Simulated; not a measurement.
Single-point calculation, with input and output: Li

System: Li (slab, 27 atoms in the cell).
Method: DFT PBE+D3(BJ), scalar-relativistic, plane waves, PAW, no spin polarisation.

The structure derives from an entry of the Crystallography Open Database. It belongs to a series of runs on one base structure; here: the slab at its places in the relaxed adsorbed structure. Figures and captions count atoms from 1; the log counts them from 0 in places.

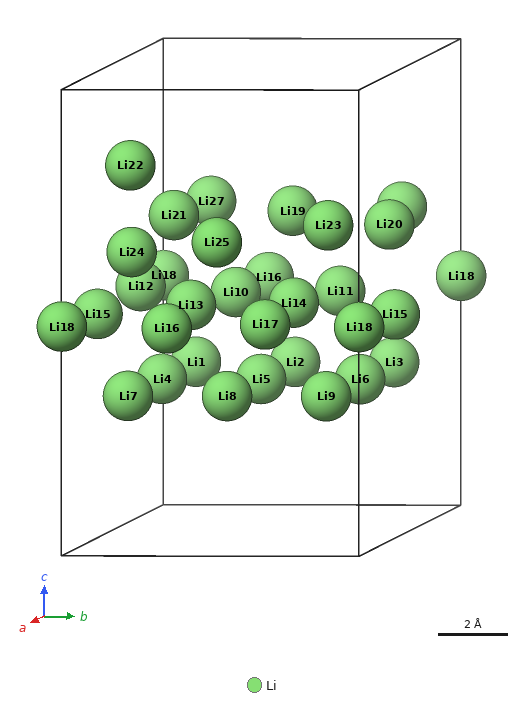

Fig. 1: The structure as given in the input (spheres-only view of the cell of the calculation, with the vacuum cut short, seen slightly off an axis; atoms are numbered from 1 in the order of the input).

### Summary

- outcome: converged
- electrons treated: 81
- free energy: −5524.1611 eV
- work function, top face: 2.78 eV
- work function, bottom face: 3.37 eV
- Fermi energy: −1.705 eV
- gap on the k-point mesh: none (metallic)
- work function (upper face): 2.78 eV
- largest force (length of the vector): 1.073 eV/Å
- hardware: 4 threads of Intel Xeon @ 2.50GHz (Skylake/Cascade Lake), 12 GiB of memory available, shared host
- wall time: 22 s (CPU time 79 s)
- peak memory: 2.4 GiB

### Input file
```yaml
crystal:
  lattice:
    - [8.6387373985, 0.0, 0.0]
    - [-2.8795791328, 8.1446797272, 0.0]
    - [0.0, 0.0, 24.911433033]
  atoms:
    - { symbol: Li, position: [0.1666666667, 0.1666666667, 0.3211376876] }
    - { symbol: Li, position: [0.1666666667, 0.5, 0.3211376876] }
    - { symbol: Li, position: [0.1666666667, 0.8333333333, 0.3211376876] }
    - { symbol: Li, position: [0.5, 0.1666666667, 0.3211376876] }
    - { symbol: Li, position: [0.5, 0.5, 0.3211376876] }
    - { symbol: Li, position: [0.5, 0.8333333333, 0.3211376876] }
    - { symbol: Li, position: [0.8333333333, 0.1666666667, 0.3211376876] }
    - { symbol: Li, position: [0.8333333333, 0.5, 0.3211376876] }
    - { symbol: Li, position: [0.8333333333, 0.8333333333, 0.3211376876] }
    - { symbol: Li, position: [0.3254624945, 0.3552236808, 0.4136280421] }
    - { symbol: Li, position: [0.2919976067, 0.6947719439, 0.4131972097] }
    - { symbol: Li, position: [0.370547926, 0.0503803609, 0.4232354443] }
    - { symbol: Li, position: [0.6561112908, 0.3178436941, 0.4184139732] }
    - { symbol: Li, position: [0.6259939882, 0.6531003562, 0.4195239119] }
    - { symbol: Li, position: [0.6501863443, 0.0015383405, 0.4072038504] }
    - { symbol: Li, position: [0.0095237281, 0.3576800249, 0.4120071614] }
    - { symbol: Li, position: [-0.0459181959, 0.6693319044, 0.4135941116] }
    - { symbol: Li, position: [0.0096711425, 0.0047531104, 0.4140886844] }
    - { symbol: Li, position: [0.3301452599, 0.5483312058, 0.51054209] }
    - { symbol: Li, position: [0.5239735409, 0.9400200942, 0.5062524961] }
    - { symbol: Li, position: [0.5205205287, 0.2139610728, 0.5167051173] }
    - { symbol: Li, position: [0.8123904962, 0.167347666, 0.5934650331] }
    - { symbol: Li, position: [0.7809622396, 0.8218350619, 0.5207764165] }
    - { symbol: Li, position: [0.77707514, 0.1597374215, 0.4884214599] }
    - { symbol: Li, position: [-0.0387213575, 0.5094096269, 0.5114088203] }
    - { symbol: Li, position: [0.1517543845, 0.8544716874, 0.5046941859] }
    - { symbol: Li, position: [0.1162156846, 0.2002608448, 0.50890483] }
basis:
  ecutwfc: 420
kpoints:
  mp_grid: { grid: [3, 3, 1] }
hamiltonian:
  xc: pbe
  dispersion: d3bj
scf:
  occupations: { method: gaussian, width: 0.1 }
output:
  forces: true
  eigenvalues: true
  write_density: true
  volumetric_format: npy
efield:
  axis: 3
  dipole_correction: true
  ramp_width: 0.04
```

Launched with:
```bash
dft run input.yaml --threads 4 --pin off --max-ram 10240MiB --backend cpu --events-out ev --progress --plain --runs-dir out
```

### Log
```
Engine: dft, x86_64-unknown-linux-gnu
Pseudopotentials: kind: paw
Pseudopotential: Li, paw, valence charge 3, recommended cutoff 420 eV (normal), Li.paw
Functional definition: PBE
  parameter kappa = 0.804
  parameter beta = 0.06672455060314922
  exchange = pbe_x(kappa = kappa, mu = beta*pi^2/3)
  correlation = pbe_c(beta = beta)
Crystal: 27 atoms, lattice volume = 1752.762 Å³
Basis set: ecut = 420 eV, 34273 PW (Γ), exchange–correlation on 120×120×360 points (8 copies of the dense FFT grid, shifted against one another)
Bands: 68, of which v1, the nominal top of the filled ones, is band 41 counted from 1 (40 counted from 0)
Symmetry: 1 space group operations
Space group: P1 (ITA 1), of the structure as read, at distance tolerance 1.2e-4 Å
k-points: 5 of 9 (time reversal used)
Non-local potential: Li, projectors of the file, l = 0: 3, l = 1: 2, l = 2: 1
PAW form: soft (Blöchl's): semilocal exchange-correlation on the pseudo side does not see the compensation charge
PAW one-centre angular grid: Li, 110 points (default); XC on 64 Gauss nodes
Initial density: superposition of atomic densities (neutral atoms: chi_scale 0, normalization atom), corrected by the library's trained network
Initial wavefunctions: pseudopotential atomic-orbital guess
Functional: x = pbe(κ = 0.804, μ = 0.2195149727645171), c = pbe(β = 0.06672455060314922)
SCF iter   1: F=—  HF=-5524.183629 eV  |F-HF|=—  |Δ(HF+E_count)|=         —  Δρ=9.92e-4  dr2=2.52e-1  ethr=1.77e-3  p=0.228 e·Å  D=2.35e-2 V/Å  ΔV_dip=-0.59 eV  dr2_dipole=4.23e-2  V_vac-E_F(+/−)=2.62/3.21 eV  ⟨swp⟩=14.4  Hψ=2487  notcnv=0  defer=10
efield: sawtooth ramp at fractional position 0.9373 (placed from the atoms, in the widest stretch of the axis that holds none; the zero of the levels goes with the place), width 0.0400; the density the first Hamiltonian is built on has a dipole p = 0.228 e·Å; the dipole correction subtracts the counter field D = 2.35e-2 V/Å, which shifts the + side's vacuum level by -0.59 eV against the − side's; the planar-averaged density in the ramp window peaks in size at 7.3e-6 e/Å³
preconditioner: auto → LDOS  [metal: Δε(μ)=0.033 eV  Ē_g=3.265 eV  σ=0.100 eV  W_gap=0.18  n_scr=136 (ndim 8)  ℏωp=4.6 eV  f_vac=0.585  D(μ)=14.45/eV (n_scr^D=50)  β→1.0]
SCF iter   2: F=—  HF=-5524.156539 eV  |F-HF|=—  |Δ(HF+E_count)|=   2.71e-2  Δρ=4.05e-4  dr2=9.70e-3  ethr=3.11e-4  p=0.217 e·Å  D=2.24e-2 V/Å  ΔV_dip=-0.56 eV  dr2_dipole=7.01e-4  V_vac-E_F(+/−)=2.75/3.31 eV  ⟨swp⟩=1.2  Hψ=398  notcnv=0  defer=68
SCF iter   3: F=—  HF=-5524.160704 eV  |F-HF|=—  |Δ(HF+E_count)|=   4.17e-3  Δρ=1.40e-4  dr2=2.61e-3  ethr=1.20e-5  p=0.222 e·Å  D=2.29e-2 V/Å  ΔV_dip=-0.57 eV  dr2_dipole=1.47e-4  V_vac-E_F(+/−)=2.77/3.34 eV  ⟨swp⟩=2.0  Hψ=316  notcnv=0  defer=68
SCF iter   4: F=—  HF=-5524.161031 eV  |F-HF|=—  |Δ(HF+E_count)|=   3.27e-4  Δρ=5.13e-5  dr2=2.20e-4  ethr=3.22e-6  p=0.226 e·Å  D=2.33e-2 V/Å  ΔV_dip=-0.58 eV  dr2_dipole=1.40e-5  V_vac-E_F(+/−)=2.78/3.36 eV  ⟨swp⟩=2.0  Hψ=304  notcnv=0  defer=68
SCF iter   5: F=—  HF=-5524.161113 eV  |F-HF|=—  |Δ(HF+E_count)|=   8.16e-5  Δρ=1.91e-5  dr2=3.58e-5  ethr=2.72e-7  p=0.229 e·Å  D=2.37e-2 V/Å  ΔV_dip=-0.59 eV  dr2_dipole=2.62e-7  V_vac-E_F(+/−)=2.78/3.37 eV  ⟨swp⟩=2.0  Hψ=319  notcnv=0  defer=68
SCF iter   6: F=—  HF=-5524.161084 eV  |F-HF|=—  |Δ(HF+E_count)|=   2.85e-5  Δρ=5.73e-6  dr2=2.19e-6  ethr=4.41e-8  p=0.231 e·Å  D=2.38e-2 V/Å  ΔV_dip=-0.59 eV  dr2_dipole=8.00e-8  V_vac-E_F(+/−)=2.78/3.37 eV  ⟨swp⟩=2.0  Hψ=343  notcnv=0  defer=65
SCF iter   7: F=—  HF=-5524.161085 eV  |F-HF|=—  |Δ(HF+E_count)|=   1.34e-6  Δρ=1.85e-6  dr2=2.48e-7  ethr=2.70e-9  p=0.231 e·Å  D=2.38e-2 V/Å  ΔV_dip=-0.59 eV  dr2_dipole=1.52e-8  V_vac-E_F(+/−)=2.78/3.37 eV  ⟨swp⟩=2.0  Hψ=319  notcnv=0  defer=65
SCF iter   8: F=-5524.161086 eV  HF=-5524.161086 eV  |F-HF|=1.83e-8  |Δ(HF+E_count)|=   1.73e-7  Δρ=6.24e-7  dr2=3.20e-8  ethr=1.23e-10  p=0.231 e·Å  D=2.38e-2 V/Å  ΔV_dip=-0.59 eV  dr2_dipole=1.61e-9  V_vac-E_F(+/−)=2.78/3.37 eV  ⟨swp⟩=30.0  Hψ=2210  notcnv=0
SCF 1 converged in 8 iterations: F = -5524.161086 eV  dr2 = 3.20e-8
  greatest PAW one-centre occupation: 1.000 electrons in one spin orbital (limit 2), on the Li atom at site 23 (counted from 0), in its partial waves of l = 0
SCF converged after 8 iterations
Free energy (F): -5524.161086 eV
Harris-Foulkes:  -5524.161086 eV  (|F-HF|=1.83e-8)
Internal energy: -5524.082198 eV  (E = F + TS)
E sigma→0 (E₀):  -5524.121642 eV
Entropy (-TS):   -0.078888 eV (-2.922 meV/atom)
Fermi energy:    -1.705273 eV
Dipole field:    D = 0.023841 V/Å  (p = 0.230932 e·Å, saw-weighted, corrected)
Work function:   Φ+ = 2.7810 eV   Φ− = 3.3749 eV
Levels:          The Fermi level and band energies are counted from a zero that moves with the ramp; work functions are not
--- Per-component energies (eV) ---
  E_band       = -2695.971479
  E_kinetic    = 573.451559
  E_local      = -21425.342751  (includes V_loc(G=0)·N_el)
  E_nonlocal   = -896.842790
  E_hartree    = 9868.695060
  E_xc         = -268.818771
  E_vxc        = -345.959754  (∫ρ·V_xc dr)
  E_paw        = -567.300507  (= ΣΔE_a)
  E_vpaw       = -340.556584  (= ΣTr[D̂ρ^β])
  E_aug_tail   = 0.000375  (compensation charges beyond the density's cutoff)
  E_efield     = 0.002753  (sawtooth field / dipole correction)
  E_vefield    = 1.895630  (∫n·V_field dr)
  E_ewald      = 7195.491330
  E_disp       = -3.418454  (pairwise vdW)
  E_smearing   = -0.078888  (= −TS)
  E_closure    = -0.000000  (closes the sum)
  Σ components = -5524.161086   (vs F -5524.161086, Δ=0.00e0)
--- Forces (eV/Å), atoms counted from 1 ---
  atom   1  Li     0.01109279     0.02261627     0.02939161
  atom   2  Li     0.03002493     0.05926259    -0.11046793
  atom   3  Li     0.03509180     0.03968306     0.15812103
  atom   4  Li    -0.00870679     0.00093833    -0.01238384
  atom   5  Li    -0.02054569     0.01435786     0.02785216
  atom   6  Li    -0.06573711    -0.09653835    -0.07279241
  atom   7  Li     0.02908055     0.05980849     0.05953294
  atom   8  Li    -0.00773802    -0.06917276     0.03309312
  atom   9  Li    -0.06531993    -0.02552481     0.04379270
  atom  10  Li     0.05794671    -0.04113698     0.04128147
  atom  11  Li     0.06058171     0.08952796     0.08343739
  atom  12  Li    -0.42223211    -0.17884489    -0.18805920
  atom  13  Li     0.02757690     0.50112696    -0.28525236
  atom  14  Li    -0.08405808     0.09705466     0.10715182
  atom  15  Li     0.33845113    -0.34251845    -0.31879746
  atom  16  Li    -0.06922667    -0.08370248    -0.00001189
  atom  17  Li     0.04048075     0.01279299    -0.01254700
  atom  18  Li    -0.15691716     0.02004100     0.04428250
  atom  19  Li     0.09584291     0.13994552     0.01483022
  atom  20  Li    -0.24260451    -1.02422483     0.17489133
  atom  21  Li    -0.64103717     0.80827367     0.29341262
  atom  22  Li    -0.00631936    -0.03710561    -0.04700625
  atom  23  Li     0.18684028    -0.03629523    -0.14397012
  atom  24  Li     0.86925377     0.28012825    -0.05101966
  atom  25  Li    -0.13215769    -0.23750298     0.05596103
  atom  26  Li     0.13791205     0.10655195     0.02448092
  atom  27  Li     0.00243252    -0.07953524     0.05073461
  max |Σ_I F_I| component: 6.07e-5 eV/Å
--- Band table (eV; the first three rows and the last of 5) ---
  k-point 0: bands = ["-49.6680", "-48.9291", "-48.9008", "-48.6917", "-48.6337", "-48.6135", "-48.6076", "-48.5623", "-48.5579", "-48.5241", "-48.5042", "-48.4928", "-48.4802", "-48.4669", "-48.4530", "-48.3968", "-48.2970", "-48.2601", "-48.1651", "-48.1557", "-48.1114", "-48.0042", "-47.9807", "-47.9747", "-47.9565", "-47.9487", "-47.9104", "-5.0544", "-4.0675", "-3.5316", "-3.4271", "-3.4104", "-3.3153", "-2.9067", "-2.8404", "-2.7625", "-2.5248", "-2.3621", "-2.3255", "-2.1994", "-1.7811", "-1.7127", "-1.6289", "-1.1252", "-0.9739", "-0.9222", "-0.7400", "-0.6594", "-0.4053", "-0.2167", "-0.1514", "0.0603", "0.1006", "0.2712", "0.4503", "0.5709", "0.6588", "0.7420", "0.7651", "0.8862", "1.2104", "1.2774", "1.3466", "1.3739", "1.5733", "1.6505", "1.8049", "1.8739"]
  k-point 1: bands = ["-49.6680", "-48.9291", "-48.9008", "-48.6917", "-48.6337", "-48.6136", "-48.6076", "-48.5623", "-48.5579", "-48.5241", "-48.5044", "-48.4928", "-48.4802", "-48.4669", "-48.4530", "-48.3968", "-48.2970", "-48.2601", "-48.1651", "-48.1557", "-48.1114", "-48.0042", "-47.9808", "-47.9746", "-47.9565", "-47.9487", "-47.9104", "-4.8754", "-4.3274", "-3.8801", "-3.6091", "-3.4110", "-3.2759", "-2.8774", "-2.6490", "-2.4972", "-2.2730", "-2.1919", "-1.9879", "-1.9274", "-1.8154", "-1.7520", "-1.3926", "-1.3585", "-1.0876", "-0.9959", "-0.9119", "-0.8118", "-0.7086", "-0.6469", "-0.5247", "-0.2533", "0.0505", "0.1928", "0.3095", "0.4405", "0.6619", "0.8955", "1.0999", "1.1673", "1.3100", "1.5467", "1.5892", "1.6626", "1.7238", "1.8746", "2.0099", "2.1017"]
  k-point 2: bands = ["-49.6680", "-48.9291", "-48.9008", "-48.6917", "-48.6337", "-48.6135", "-48.6076", "-48.5623", "-48.5579", "-48.5241", "-48.5043", "-48.4929", "-48.4802", "-48.4669", "-48.4530", "-48.3968", "-48.2970", "-48.2601", "-48.1651", "-48.1557", "-48.1114", "-48.0042", "-47.9808", "-47.9745", "-47.9565", "-47.9487", "-47.9104", "-4.8732", "-4.3325", "-3.8932", "-3.5851", "-3.4230", "-3.2771", "-2.8634", "-2.6131", "-2.4661", "-2.2706", "-2.2020", "-2.0105", "-1.9345", "-1.8284", "-1.8005", "-1.4271", "-1.3364", "-1.0769", "-1.0270", "-0.8730", "-0.8490", "-0.7210", "-0.6123", "-0.5340", "-0.3689", "0.0827", "0.2297", "0.3315", "0.4534", "0.6668", "0.8605", "1.1652", "1.2645", "1.2828", "1.5833", "1.6323", "1.6727", "1.7405", "1.8706", "2.0083", "2.1099"]
  k-point 4: bands = ["-49.6680", "-48.9291", "-48.9008", "-48.6917", "-48.6337", "-48.6136", "-48.6076", "-48.5623", "-48.5579", "-48.5240", "-48.5044", "-48.4929", "-48.4802", "-48.4668", "-48.4530", "-48.3968", "-48.2970", "-48.2601", "-48.1651", "-48.1558", "-48.1114", "-48.0042", "-47.9808", "-47.9746", "-47.9565", "-47.9487", "-47.9104", "-4.8134", "-4.1033", "-3.9374", "-3.8696", "-3.7626", "-3.1000", "-2.9058", "-2.7681", "-2.5343", "-2.3919", "-2.3483", "-1.6781", "-1.6296", "-1.4866", "-1.3677", "-1.2840", "-1.2200", "-1.1167", "-1.0888", "-0.9435", "-0.8073", "-0.5495", "-0.5028", "-0.4080", "-0.3011", "-0.2713", "-0.1457", "-0.0075", "0.0787", "0.2866", "0.6325", "1.2115", "1.2958", "1.4346", "1.6462", "1.6739", "1.7335", "1.9118", "1.9344", "1.9735", "2.0469"]
```

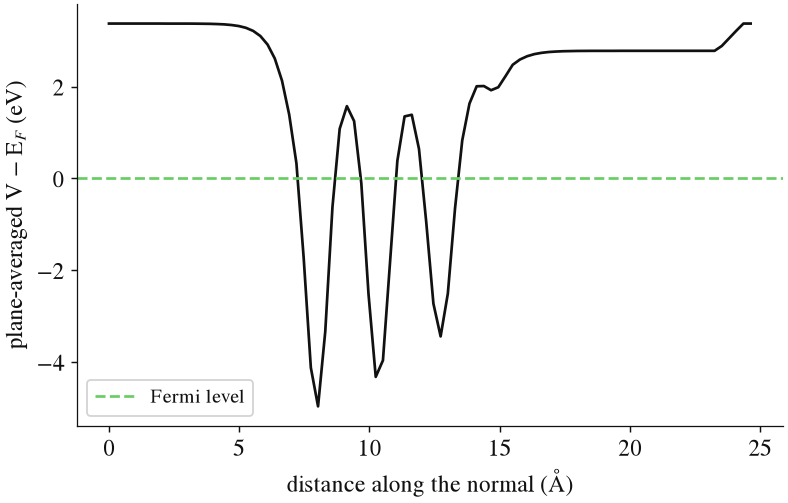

Fig. 2: Plane average of the electrostatic potential energy of an electron across the cell, from the Fermi level. The vacuum level lies 2.78 eV above the Fermi level on the upper side and 3.37 eV on the lower.

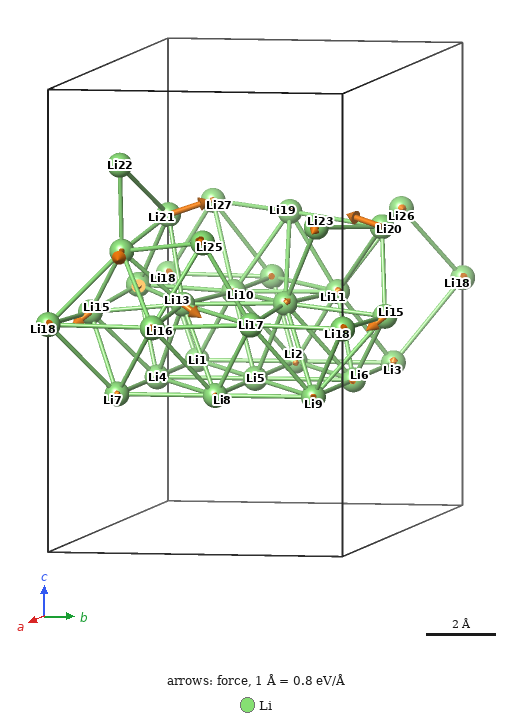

Fig. 3: Forces on the atoms as orange arrows (ball-and-stick view of the cell of the calculation, with the vacuum cut short, seen slightly off an axis; atoms are numbered from 1 in the order of the input); the smallest are left out. The largest act on Li20, Li21 (1.07 eV/Å); Li24 (0.91 eV/Å); Li13, Li15 (0.58 eV/Å); Li12 (0.50 eV/Å). The geometry is not a stationary point of this energy.

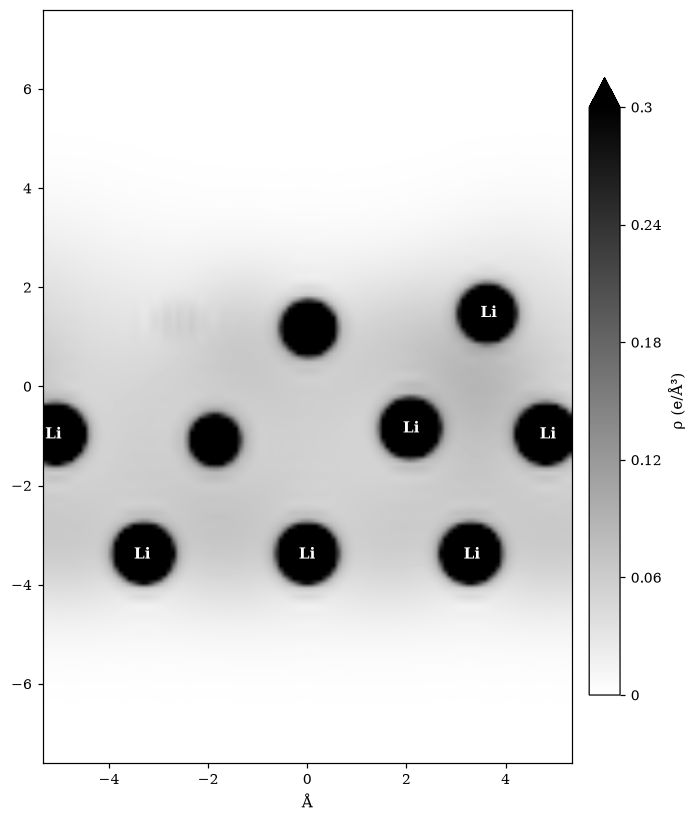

Fig. 4: Valence pseudo-density on the (11̄0) plane of the calculation cell, a cut from vacuum to vacuum. The section cuts through Li sites. Li–Li (2.73 Å): ρ is about 0.07 e/Å³ halfway. Li–Li (2.76 Å): the density is about 0.08 e/Å³ at the midpoint. The density dies away to nearly zero in the vacuum. The fields are those of the smooth PAW valence density.

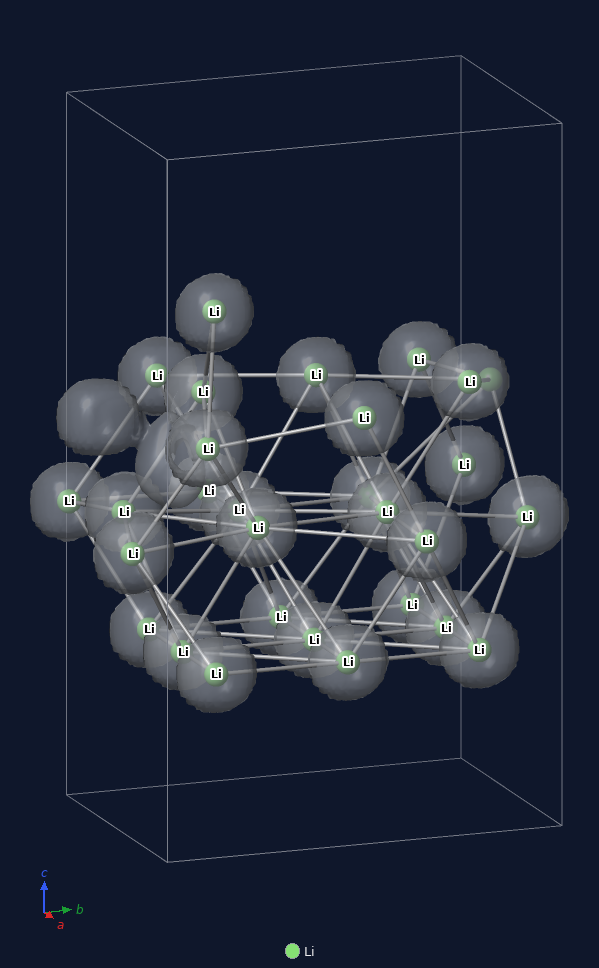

Fig. 5: Isosurface of the valence electron density at 0.1 e/Å³ (grey), seen slightly off an axis. Sticks mark near contacts. At this value the density breaks into separate islands; it holds about 65 % of the electrons treated as valence (semicore included). It is pinched off along the Li–Li (2.39 Å), Li–Li (2.48 Å), Li–Li (2.62 Å) and Li–Li (2.67 Å) contacts. On the grid the lowest density along these lines, outside the cores, is 0.08 e/Å³ (Li–Li, 2.39 Å), 0.08 e/Å³ (Li–Li, 2.48 Å), 0.07 e/Å³ (Li–Li, 2.62 Å) and 0.06 e/Å³ (Li–Li, 2.67 Å).
